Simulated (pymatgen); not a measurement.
# Mn₃Cu₄Bi₄ seen with X-rays and with neutrons

Mn₃Cu₄Bi₄, cubic, space group Fm3̄m (No. 225), with a = 12.059 Å (computed by DFT). The two patterns below are simulations from the same structure, for Cu Kα₁ radiation (1.5406 Å) and neutrons of 1.5402 Å (without magnetic scattering). The axis Q = 4π sin θ/λ doesn’t depend on the wavelength, so lines of the same planes stand at the same place.

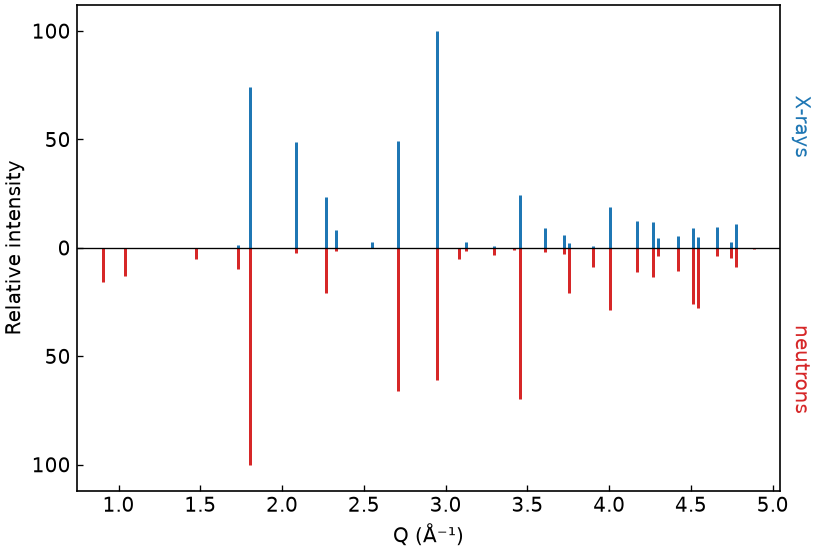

In the range that both cover, (440) (d = 2.132 Å) is the strongest line with X-rays and (222) (d = 3.481 Å) with neutrons. (622) goes from 25 % with X-rays to 70 % with neutrons. (400) goes from 49 % with X-rays to 2 % with neutrons. X-rays scatter from electrons, so Bi with 83 of them outweighs Mn with 25, and the atoms' scattering falls off towards high Q. Neutrons scatter from nuclei, without such a fall-off, and with scattering lengths that have nothing to do with the number of electrons: 8.5 fm for Bi, 7.7 fm for Cu and −3.7 fm for Mn. The negative sign of Mn means a phase opposite to that of the other nuclei. Both patterns are scaled to their strongest line in the range shown; lines under about 0.5 % are missing. Whether Mn₃Cu₄Bi₄ takes this structure at room conditions isn't tested here.

Wall times of the underlying runs (pymatgen, Mn3Cu4Bi4), all on 1 thread of Arm Neoverse V2, shared host:

| run | wall time |
| --- | --- |
| X-ray powder pattern | 1.3 s |
| neutron powder pattern | 1.3 s |
